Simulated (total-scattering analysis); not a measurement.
# Heating corundum-type Cr₂O₃: energy and volume

720 atoms of corundum-type Cr₂O₃ were heated step by step at zero pressure. The method: classical molecular dynamics, Morse and Coulomb pair potential with partial charges (Pedone, Malavasi, Menziani, Cormack and Segre, J. Phys. Chem. B 110, 11780 (2006)). Each point is an average over 5.2 ps; the energy holds the mean potential energy and 3/2 kT of motion. The run at 3590 K is left out, neither a sound crystal nor a full liquid.

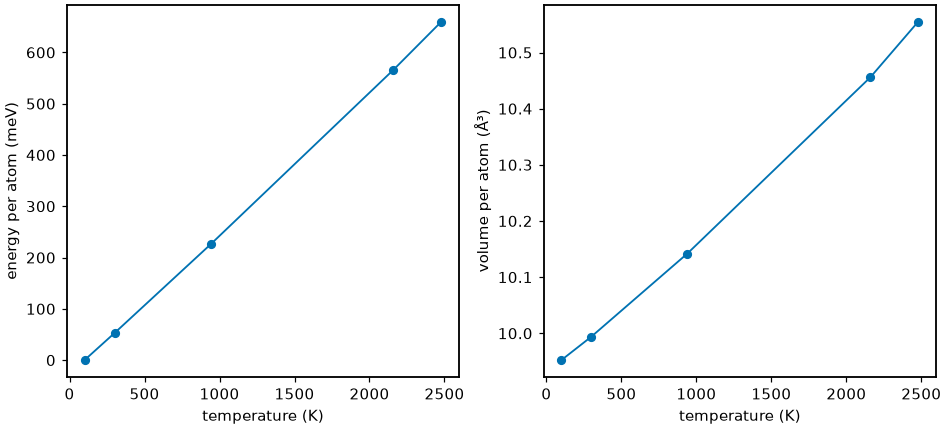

In the crystal the energy rises in a nearly straight line. Up to 940 K its slope is 3.12 k per atom (k is Boltzmann's constant). Classical mechanics gives 3 k for atoms on harmonic springs, half in motion and half in the springs: the rule of Dulong and Petit. The small difference comes from forces that aren't quite harmonic. Quantum effects, which this run leaves out, would lower it at low temperature. The volume per atom grows with it. A straight line up to 940 K means a linear expansion coefficient of 7.6 × 10⁻⁶ per K (a third of the relative slope of the volume). That is this potential's value, not a measured one. None of the runs shown melted in its few picoseconds. A small perfect crystal without a surface can be heated well beyond its melting point before it melts.

| T (K) | state | energy from the first point (meV/atom) | volume (Å³/atom) |
| --- | --- | --- | --- |
| 100 | crystal | 0.0 | 9.952 |
| 300 | crystal | 52.8 | 9.994 |
| 940 | crystal | 225.6 | 10.142 |
| 2160 | crystal | 566.2 | 10.456 |
| 2480 | crystal | 660.2 | 10.555 |

Values given without a source come from calculations.

Cost of the run (LAMMPS, dynamics of 58053 steps in all, Cr2O3, 720 atoms): 3.9 min of wall time on 1 thread of Arm Neoverse V1, shared host.
